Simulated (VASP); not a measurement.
# Cs₂Se: electron bands, by element

Cs₂Se, trigonal, space group P3̄m1 (No. 164); a = 5.505 Å and c = 6.626 Å. An LDA calculation with spin–orbit coupling by VASP (6 × 6 × 4 k-points). The size of the dots shows how much of each state lies on each element, as shares of the weight projected on atoms.

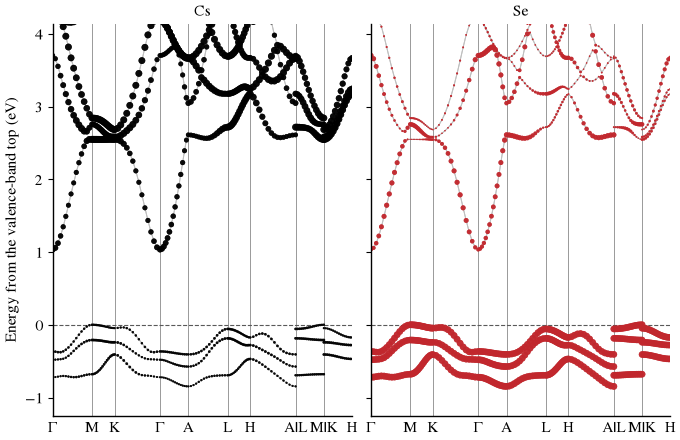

At the valence-band top, at M, 89 % of the weight lies on Se and 11 % on Cs. At the conduction-band bottom, at Γ, 69 % of the weight lies on Cs and 31 % on Se. On the lines shown, the highest filled state is at M, the lowest empty one at Γ. That makes an indirect gap of 1.03 eV. Vertical transitions start at 1.40 eV, at Γ. LDA as a rule gives too small a gap, so the measured one is probably larger. The structure is taken as given: this run doesn't tell whether it is the form that the compound takes at room conditions.

Cost of the run (VASP, SCF and bands, LDA, spin-orbit, Cs2Se, 3 atoms, k-mesh 6×6×4, cutoff 400 eV): 4.1 min of wall time on 4 MPI ranks of Intel Xeon Platinum 8488C (Sapphire Rapids), shared host.
